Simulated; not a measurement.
# H2 on Sn (111), part 3 of 4

The task, for Sn: adsorb H2 from several starts and take the binding apart.

DFT PBE+D3(BJ), scalar-relativistic, plane waves, PAW. The steps go on from the part before.

## Step 4: The lowest end once more, with its density

Input file input.yaml:

```yaml
crystal:
  lattice:
    - [9.2964173513, 0.0, 0.0]
    - [-4.6482086756, 8.0509335904, 0.0]
    - [0.0, 0.0, 23.4940581139]
  atoms:
    - { symbol: Sn, position: [0.6666666666, 0.3333333333, 0.340511629] }
    - { symbol: Sn, position: [0.6666666667, 0.8333333333, 0.340511629] }
    - { symbol: Sn, position: [0.1666666666, 0.3333333333, 0.340511629] }
    - { symbol: Sn, position: [0.1666666666, 0.8333333333, 0.340511629] }
    - { symbol: Sn, position: [0.5, 0.5, 0.3808968029] }
    - { symbol: Sn, position: [0.5, 0.0, 0.3808968029] }
    - { symbol: Sn, position: [0.0, 0.5, 0.3808968029] }
    - { symbol: Sn, position: [0.0, 0.0, 0.3808968029] }
    - { symbol: Sn, position: [-0.0137519843, 0.4729718363, 0.5059753199] }
    - { symbol: Sn, position: [-0.0136946693, -0.0273893385, 0.506005432] }
    - { symbol: Sn, position: [0.4867238206, 0.4729718363, 0.5059753199] }
    - { symbol: Sn, position: [0.4860627878, -0.0278744245, 0.5058456994] }
    - { symbol: Sn, position: [0.8200094344, 0.6400188689, 0.5462905464] }
    - { symbol: Sn, position: [0.8196721583, 0.1399203396, 0.5457038627] }
    - { symbol: Sn, position: [0.3198086256, 0.6396172513, 0.5460064259] }
    - { symbol: Sn, position: [0.3202481813, 0.1399203396, 0.5457038627] }
    - { symbol: H, position: [0.1366501271, 0.2733002541, 0.6453131203] }
    - { symbol: H, position: [0.1665733875, 0.333146775, 0.6699952315] }
basis:
  ecutwfc: 420
kpoints:
  mp_grid: { grid: [3, 3, 1] }
hamiltonian:
  xc: pbe
  dispersion: d3bj
scf:
  occupations: { method: gaussian, width: 0.1 }
output:
  forces: true
  eigenvalues: true
  write_density: true
  volumetric_format: npy
efield:
  axis: 3
  dipole_correction: true
  ramp_width: 0.04
```

On the command line:

```bash
$ dft run input.yaml --threads 4 --pin off --max-ram 10240MiB --backend cpu --events-out ev --progress --plain --runs-dir out
```

The program printed:

```text
Warning: RAYON_NUM_THREADS=4 ignored (pool sized by the plan → 4); use --threads N
Engine: dft, x86_64-unknown-linux-gnu
Pseudopotentials: kind: paw
Pseudopotential: Sn, paw, valence charge 14, recommended cutoff 420 eV (normal), Sn.paw
Pseudopotential: H, paw, valence charge 1, recommended cutoff 420 eV (normal), H.paw
Functional definition: PBE
  parameter kappa = 0.804
  parameter beta = 0.06672455060314922
  exchange = pbe_x(kappa = kappa, mu = beta*pi^2/3)
  correlation = pbe_c(beta = beta)
Crystal: 18 atoms, lattice volume = 1758.409 Å³
Basis set: ecut = 420 eV, 34399 PW (Γ), exchange–correlation on 128×128×320 points (8 copies of the dense FFT grid, shifted against one another)
Bands: 136, of which v1, the nominal top of the filled ones, is band 113 counted from 1 (112 counted from 0)
Symmetry: 2 space group operations
Space group: Cm (ITA 8), of the structure as read, at distance tolerance 1.2e-4 Å
k-points: 4 of 9 (time reversal used)
Non-local potential: Sn, projectors of the file, l = 0: 2, l = 1: 2, l = 2: 2, l = 3: 2
Non-local potential: H, projectors of the file, l = 0: 2, l = 1: 1
PAW form: soft (Blöchl's): semilocal exchange-correlation on the pseudo side does not see the compensation charge
PAW one-centre angular grid: Sn, 590 points (default); XC on 64 Gauss nodes
PAW one-centre angular grid: H, 110 points (default); XC on 64 Gauss nodes
Initial density: superposition of atomic densities (neutral atoms: chi_scale 0, normalization atom), corrected by the library's trained network
Initial wavefunctions: pseudopotential atomic-orbital guess
Functional: x = pbe(κ = 0.804, μ = 0.2195149727645171), c = pbe(β = 0.06672455060314922)
SCF iter   1: F=—  HF=-96417.570451 eV  |F-HF|=—  |Δ(HF+E_count)|=         —  Δρ=1.59e-3  dr2=1.90e-1  ethr=1.77e-3  p=-0.049 e·Å  D=-5.04e-3 V/Å  ΔV_dip=0.12 eV  dr2_dipole=1.13e-2  V_vac-E_F(+/−)=4.52/4.40 eV  ⟨swp⟩=9.0  Hψ=2585  notcnv=0  defer=3
efield: sawtooth ramp at fractional position 0.9853 (placed from the atoms, in the widest stretch of the axis that holds none; the zero of the levels goes with the place), width 0.0400; the density the first Hamiltonian is built on has a dipole p = -0.049 e·Å; the dipole correction subtracts the counter field D = -5.04e-3 V/Å, which shifts the + side's vacuum level by +0.12 eV against the − side's; the planar-averaged density in the ramp window peaks in size at 2.5e-5 e/Å³
preconditioner: auto → LDOS  [metal: Δε(μ)=0.064 eV  Ē_g=18.748 eV  σ=0.100 eV  W_gap=0.32  n_scr=212 (ndim 8)  ℏωp=13.3 eV  f_vac=0.622  D(μ)=4.84/eV (n_scr^D=4)  β→1.0]
SCF iter   2: F=—  HF=-96417.556769 eV  |F-HF|=—  |Δ(HF+E_count)|=   1.37e-2  Δρ=1.39e-3  dr2=9.60e-2  ethr=8.39e-5  p=0.042 e·Å  D=4.32e-3 V/Å  ΔV_dip=-0.10 eV  dr2_dipole=1.71e-2  V_vac-E_F(+/−)=4.15/4.25 eV  ⟨swp⟩=3.0  Hψ=1119  notcnv=0  defer=55
SCF iter   3: F=—  HF=-96417.543186 eV  |F-HF|=—  |Δ(HF+E_count)|=   1.36e-2  Δρ=2.73e-4  dr2=4.50e-3  ethr=4.25e-5  p=0.005 e·Å  D=5.43e-4 V/Å  ΔV_dip=-0.01 eV  dr2_dipole=5.36e-4  V_vac-E_F(+/−)=4.27/4.28 eV  ⟨swp⟩=2.0  Hψ=923  notcnv=0  defer=49
SCF iter   4: F=—  HF=-96417.542928 eV  |F-HF|=—  |Δ(HF+E_count)|=   2.58e-4  Δρ=8.71e-5  dr2=2.47e-4  ethr=1.99e-6  p=0.013 e·Å  D=1.33e-3 V/Å  ΔV_dip=-0.03 eV  dr2_dipole=1.10e-5  V_vac-E_F(+/−)=4.25/4.28 eV  ⟨swp⟩=2.0  Hψ=883  notcnv=0  defer=49
SCF iter   5: F=—  HF=-96417.542969 eV  |F-HF|=—  |Δ(HF+E_count)|=   4.09e-5  Δρ=3.81e-5  dr2=5.83e-5  ethr=1.09e-7  p=0.013 e·Å  D=1.32e-3 V/Å  ΔV_dip=-0.03 eV  dr2_dipole=3.36e-6  V_vac-E_F(+/−)=4.25/4.28 eV  ⟨swp⟩=2.0  Hψ=943  notcnv=0  defer=49
SCF iter   6: F=—  HF=-96417.543101 eV  |F-HF|=—  |Δ(HF+E_count)|=   1.32e-4  Δρ=1.00e-5  dr2=3.01e-6  ethr=2.58e-8  p=0.013 e·Å  D=1.36e-3 V/Å  ΔV_dip=-0.03 eV  dr2_dipole=9.22e-8  V_vac-E_F(+/−)=4.25/4.28 eV  ⟨swp⟩=2.0  Hψ=963  notcnv=0  defer=45
SCF iter   7: F=—  HF=-96417.543104 eV  |F-HF|=—  |Δ(HF+E_count)|=   2.80e-6  Δρ=2.78e-6  dr2=2.48e-7  ethr=1.33e-9  p=0.013 e·Å  D=1.36e-3 V/Å  ΔV_dip=-0.03 eV  dr2_dipole=1.70e-9  V_vac-E_F(+/−)=4.25/4.28 eV  ⟨swp⟩=2.2  Hψ=867  notcnv=0  defer=45
SCF iter   8: F=-96417.543104 eV  HF=-96417.543104 eV  |F-HF|=2.02e-8  |Δ(HF+E_count)|=   2.88e-7  Δρ=7.13e-7  dr2=1.94e-8  ethr=4.42e-11  p=0.013 e·Å  D=1.35e-3 V/Å  ΔV_dip=-0.03 eV  dr2_dipole=3.07e-9  V_vac-E_F(+/−)=4.25/4.28 eV  ⟨swp⟩=18.2  Hψ=2619  notcnv=0
SCF 1 converged in 8 iterations: F = -96417.543104 eV  dr2 = 1.94e-8
SCF converged after 8 iterations
Free energy (F): -96417.543104 eV
Harris-Foulkes:  -96417.543104 eV  (|F-HF|=2.02e-8)
Internal energy: -96417.525940 eV  (E = F + TS)
E sigma→0 (E₀):  -96417.534522 eV
Entropy (-TS):   -0.017164 eV (-0.954 meV/atom)
Fermi energy:    -0.577252 eV
Dipole field:    D = 0.001377 V/Å  (p = 0.013384 e·Å, saw-weighted, corrected)
Work function:   Φ+ = 4.2480 eV   Φ− = 4.2803 eV
Levels:          The Fermi level and band energies are counted from a zero that moves with the ramp; work functions are not
--- Per-component energies (eV) ---
  E_band       = -3790.404165
  E_kinetic    = 3006.255742
  E_local      = -134628.130949  (includes V_loc(G=0)·N_el)
  E_nonlocal   = -512.911606
  E_hartree    = 67791.097654
  E_xc         = -6125.951060
  E_vxc        = -1542.390607  (∫ρ·V_xc dr)
  E_paw        = -66187.777768  (= ΣΔE_a)
  E_vpaw       = -5695.849775  (= ΣTr[D̂ρ^β])
  E_aug_tail   = -0.002512  (compensation charges beyond the density's cutoff)
  E_efield     = 0.000009  (sawtooth field / dipole correction)
  E_vefield    = 0.439052  (∫n·V_field dr)
  E_ewald      = 40243.488474
  E_disp       = -3.593925  (pairwise vdW)
  E_smearing   = -0.017164  (= −TS)
  E_closure    = -0.000000  (closes the sum)
  Σ components = -96417.543104   (vs F -96417.543104, Δ=0.00e0)
--- Forces (eV/Å), atoms counted from 1 ---
  atom   1  Sn    -0.00000000    -0.02736860     0.02251527
  atom   2  Sn    -0.00045118    -0.02394538     0.02165780
  atom   3  Sn    -0.00000000    -0.02585782     0.01807544
  atom   4  Sn     0.00045118    -0.02394538     0.02165780
  atom   5  Sn    -0.00178280     0.02281696    -0.01691237
  atom   6  Sn     0.00000000     0.02606813    -0.02977897
  atom   7  Sn     0.00178280     0.02281696    -0.01691237
  atom   8  Sn     0.00000000     0.02715012    -0.01654172
  atom   9  Sn     0.00078211     0.00130041     0.00094672
  atom  10  Sn     0.00000000     0.00264457    -0.00065348
  atom  11  Sn    -0.00078211     0.00130041     0.00094672
  atom  12  Sn     0.00000000     0.00354127     0.00389741
  atom  13  Sn    -0.00000000    -0.00092505    -0.00116854
  atom  14  Sn    -0.00309988    -0.00215975    -0.00305241
  atom  15  Sn    -0.00000000    -0.00062879    -0.00129479
  atom  16  Sn     0.00309988    -0.00215975    -0.00305241
  atom  17  H      0.00000000     0.01878728     0.02786647
  atom  18  H     -0.00000000    -0.01943845    -0.02829019
  max |Σ_I F_I| component: 9.36e-5 eV/Å
--- Band table (eV) ---
  k-point 0: bands = ["-21.9850", "-21.9843", "-21.9813", "-21.9525", "-21.9520", "-21.9515", "-21.9423", "-21.9410", "-21.9408", "-21.9371", "-21.9365", "-21.9360", "-21.9239", "-21.9208", "-21.9150", "-21.9140", "-21.9127", "-21.8842", "-21.8809", "-21.8797", "-21.8595", "-21.8585", "-21.8499", "-21.8472", "-21.8445", "-21.8235", "-21.8184", "-21.8070", "-21.8055", "-21.8050", "-21.8025", "-21.8011", "-21.8009", "-21.7966", "-21.7892", "-21.7885", "-21.7578", "-21.7575", "-21.7561", "-21.7540", "-21.7458", "-21.6966", "-21.6910", "-21.6897", "-21.6888", "-21.6886", "-21.6882", "-21.6877", "-21.6757", "-21.6752", "-21.6750", "-21.6746", "-21.6736", "-21.6728", "-21.6445", "-21.6415", "-21.6410", "-21.6177", "-21.6176", "-21.6163", "-21.6157", "-21.6151", "-21.6044", "-21.5989", "-21.5796", "-21.5794", "-21.5742", "-21.5594", "-21.5571", "-21.5557", "-21.5555", "-21.5553", "-21.5458", "-21.5396", "-21.5104", "-21.5088", "-21.5084", "-21.5039", "-21.5010", "-21.5008", "-10.2206", "-9.5113", "-8.7514", "-8.7144", "-8.7138", "-8.0434", "-8.0421", "-7.9943", "-6.9974", "-6.9586", "-6.9118", "-6.7466", "-6.5145", "-6.4543", "-6.4179", "-5.1261", "-2.7516", "-2.7000", "-2.5813", "-2.5778", "-2.2678", "-2.2593", "-2.2587", "-1.6961", "-1.6954", "-1.6888", "-1.6623", "-1.6621", "-1.5188", "-1.0351", "-0.9890", "-0.5364", "-0.4753", "-0.2423", "-0.1187", "-0.1126", "-0.0331", "0.1948", "0.7855", "0.7916", "0.8114", "0.8458", "0.8965", "0.9303", "0.9663", "1.6792", "1.9324", "1.9405", "2.3643", "2.4596", "2.8174", "2.9284", "3.2852", "3.3853", "3.8212", "3.8842"]
  k-point 1: bands = ["-21.9850", "-21.9844", "-21.9795", "-21.9658", "-21.9626", "-21.9623", "-21.9509", "-21.9479", "-21.9477", "-21.9459", "-21.9380", "-21.9298", "-21.9260", "-21.9171", "-21.9089", "-21.9075", "-21.9064", "-21.9063", "-21.8889", "-21.8881", "-21.8495", "-21.8486", "-21.8378", "-21.8330", "-21.8238", "-21.8178", "-21.8164", "-21.8115", "-21.8015", "-21.7935", "-21.7920", "-21.7830", "-21.7825", "-21.7744", "-21.7718", "-21.7713", "-21.7704", "-21.7536", "-21.7514", "-21.7512", "-21.7377", "-21.7055", "-21.6981", "-21.6978", "-21.6919", "-21.6896", "-21.6893", "-21.6842", "-21.6841", "-21.6807", "-21.6741", "-21.6735", "-21.6729", "-21.6574", "-21.6568", "-21.6556", "-21.6539", "-21.6407", "-21.6384", "-21.6275", "-21.6242", "-21.6239", "-21.6210", "-21.6202", "-21.6035", "-21.6034", "-21.5671", "-21.5670", "-21.5628", "-21.5524", "-21.5413", "-21.5387", "-21.5334", "-21.5288", "-21.5188", "-21.5102", "-21.4927", "-21.4922", "-21.4848", "-21.4846", "-9.9908", "-9.3481", "-9.2734", "-8.7782", "-8.7772", "-8.6012", "-8.0410", "-8.0401", "-6.9423", "-6.9275", "-6.7531", "-6.1915", "-6.1874", "-6.1788", "-5.3570", "-5.2965", "-3.6073", "-2.9149", "-2.9038", "-2.8959", "-2.7145", "-2.7119", "-2.4092", "-2.4005", "-2.3934", "-2.0391", "-1.4590", "-1.4548", "-1.2944", "-1.2646", "-0.9681", "-0.9641", "-0.8774", "-0.3852", "-0.3784", "-0.1531", "0.4664", "0.9613", "1.0621", "1.2863", "1.3238", "1.6627", "1.6741", "2.0851", "2.0922", "2.1659", "2.4464", "2.6440", "2.6552", "3.0313", "3.0889", "3.2563", "3.2726", "3.5227", "3.6614", "3.6783"]
  k-point 2: bands = ["-21.9848", "-21.9828", "-21.9811", "-21.9658", "-21.9617", "-21.9612", "-21.9513", "-21.9507", "-21.9484", "-21.9463", "-21.9339", "-21.9291", "-21.9215", "-21.9152", "-21.9149", "-21.9121", "-21.9093", "-21.9083", "-21.8904", "-21.8900", "-21.8416", "-21.8377", "-21.8370", "-21.8320", "-21.8252", "-21.8155", "-21.8122", "-21.8100", "-21.8048", "-21.8032", "-21.8021", "-21.7804", "-21.7778", "-21.7744", "-21.7714", "-21.7708", "-21.7660", "-21.7547", "-21.7535", "-21.7508", "-21.7376", "-21.7031", "-21.6999", "-21.6993", "-21.6990", "-21.6912", "-21.6879", "-21.6868", "-21.6817", "-21.6815", "-21.6765", "-21.6753", "-21.6747", "-21.6599", "-21.6592", "-21.6579", "-21.6521", "-21.6411", "-21.6317", "-21.6246", "-21.6236", "-21.6206", "-21.6203", "-21.6177", "-21.6029", "-21.6005", "-21.5660", "-21.5656", "-21.5640", "-21.5547", "-21.5426", "-21.5405", "-21.5368", "-21.5250", "-21.5173", "-21.5072", "-21.4933", "-21.4926", "-21.4870", "-21.4860", "-9.9893", "-9.3383", "-9.2746", "-8.7997", "-8.7840", "-8.6100", "-8.0371", "-8.0180", "-6.9156", "-6.8822", "-6.7409", "-6.2436", "-6.2334", "-6.2103", "-5.3147", "-5.3063", "-3.5686", "-2.9169", "-2.8790", "-2.8676", "-2.6945", "-2.6817", "-2.4875", "-2.4813", "-2.4447", "-2.0285", "-1.4775", "-1.4363", "-1.2961", "-1.2577", "-0.9313", "-0.9053", "-0.8688", "-0.3274", "-0.3045", "-0.1986", "0.4599", "0.9054", "1.0692", "1.2542", "1.2787", "1.4835", "1.5521", "2.1365", "2.1491", "2.4565", "2.5157", "2.5810", "2.6048", "2.9568", "2.9994", "3.2716", "3.3226", "3.5236", "3.6575", "3.7129"]
  k-point 3: bands = ["-21.9862", "-21.9781", "-21.9776", "-21.9774", "-21.9695", "-21.9591", "-21.9560", "-21.9550", "-21.9542", "-21.9403", "-21.9396", "-21.9364", "-21.9154", "-21.9140", "-21.9135", "-21.9091", "-21.9074", "-21.9069", "-21.8999", "-21.8918", "-21.8467", "-21.8288", "-21.8276", "-21.8271", "-21.8166", "-21.8159", "-21.8120", "-21.8074", "-21.8051", "-21.8047", "-21.7829", "-21.7825", "-21.7795", "-21.7751", "-21.7682", "-21.7530", "-21.7513", "-21.7508", "-21.7314", "-21.7246", "-21.7205", "-21.7200", "-21.7197", "-21.7140", "-21.7067", "-21.6999", "-21.6953", "-21.6949", "-21.6931", "-21.6843", "-21.6719", "-21.6650", "-21.6640", "-21.6625", "-21.6563", "-21.6555", "-21.6543", "-21.6490", "-21.6468", "-21.6464", "-21.6323", "-21.6277", "-21.6275", "-21.6255", "-21.6244", "-21.5788", "-21.5712", "-21.5697", "-21.5689", "-21.5487", "-21.5439", "-21.5436", "-21.5145", "-21.5140", "-21.5128", "-21.5057", "-21.5052", "-21.5021", "-21.4776", "-21.4720", "-9.5479", "-9.5456", "-9.5414", "-8.8196", "-8.8134", "-8.8117", "-8.2762", "-7.4321", "-7.4053", "-6.8982", "-6.7645", "-5.9144", "-5.8850", "-5.8694", "-4.8193", "-4.8174", "-4.7745", "-3.3289", "-3.2977", "-2.8425", "-2.8411", "-2.8293", "-2.2355", "-2.2155", "-2.1758", "-2.1722", "-1.9527", "-1.9507", "-1.8827", "-1.0735", "-1.0655", "-1.0294", "-0.7366", "-0.6441", "-0.0012", "0.1082", "0.1273", "1.6034", "2.0184", "2.0958", "2.1059", "2.1397", "2.1505", "2.1994", "2.2739", "2.2817", "2.4655", "2.6386", "2.6622", "2.7393", "2.9631", "3.0376", "3.4701", "3.4778", "3.5239", "3.8271"]
```

It took 15 s on 4 threads of Intel Xeon 6975P-C (Granite Rapids), shared host; peak memory 4 GiB.

From the log: work function 4.25 eV (top face), 4.28 eV (bottom face); dipole along +c 0.013 e·Å per cell.

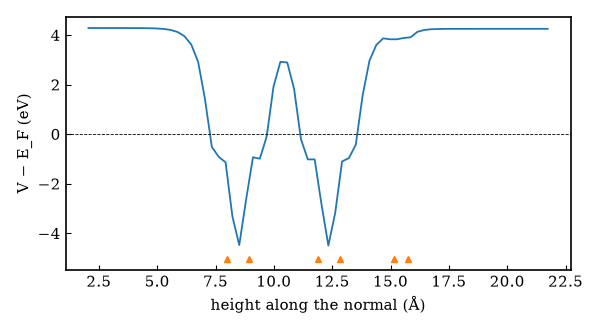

Plane-averaged electrostatic potential energy of an electron across the slab, counted from the Fermi level; triangles mark the atomic planes. The flat parts are the vacuum levels.

The maps below are laid out on this run's own conventional cell (a, b, c = 16.102, 9.296, 23.494 Å).

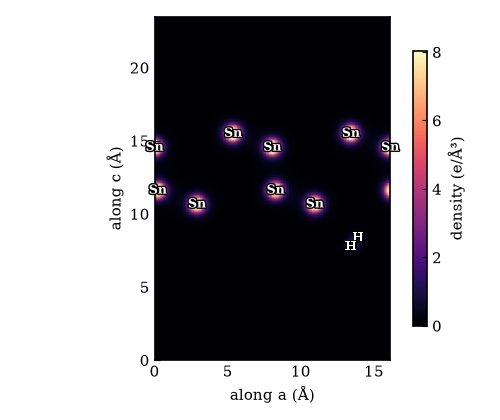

Density in a lattice plane of the grid's cell (edges 16.10 and 23.49 Å, at 0.000 of the third edge), which holds Sn and H. Only atoms in the plane are labelled; the density scale stops at 8.03 e/Å³. It is the smooth density of the valence electrons, not physical close to the nuclei.

(Continued in part 4 of 4.)
